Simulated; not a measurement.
# Absorption coefficient of SiO₂

Cristobalite (SiO₂) in the tetragonal space group P4₁2₁2; a = 4.982 Å and c = 6.963 Å. The response was computed with r²SCAN, for independent particles, on a mesh of 4 × 4 × 4 k-points, with Gaussian lines of 0.17 eV full width. The curve follows from the dielectric function for the field across the optic axis.

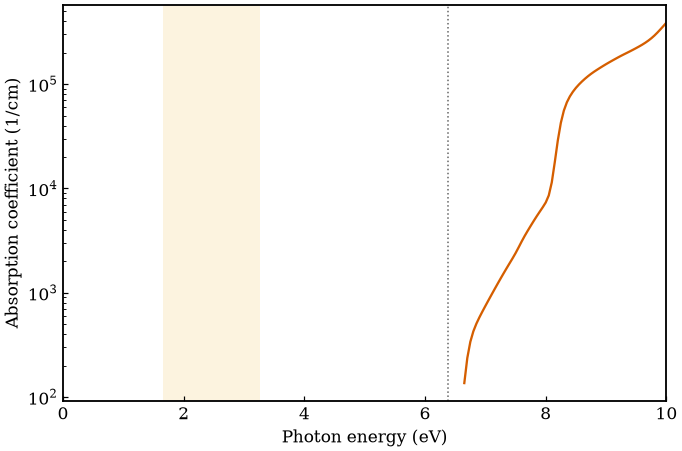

The dotted line marks the smallest vertical gap on the mesh, 6.37 eV. The absorption curve is drawn from 6.6 eV on, since nearer the gap the width of the lines shapes it. At 7.5 eV the coefficient is 2400 per cm, so the intensity falls to 1/e within 4180 nm. Visible light is shaded. All of it lies below the calculated gap, so a perfect crystal would be colourless at this level.

Weak waves in the curves can still stem from the k-mesh. The attraction between electron and hole is left out; with a gap this wide it binds excitons that shape the first part of a measured spectrum. Local fields are left out too. r²SCAN as a rule gives too small a gap, so direct absorption probably starts at a higher energy in the real crystal.

Measured cost: 49 s on 4 threads of AMD EPYC 9R14 (Zen 4), shared host (SCF and optical response, r2SCAN, SiO2, 12 atoms, k-mesh 5×5×4, cutoff 500 eV, dense mesh 4×4×4).
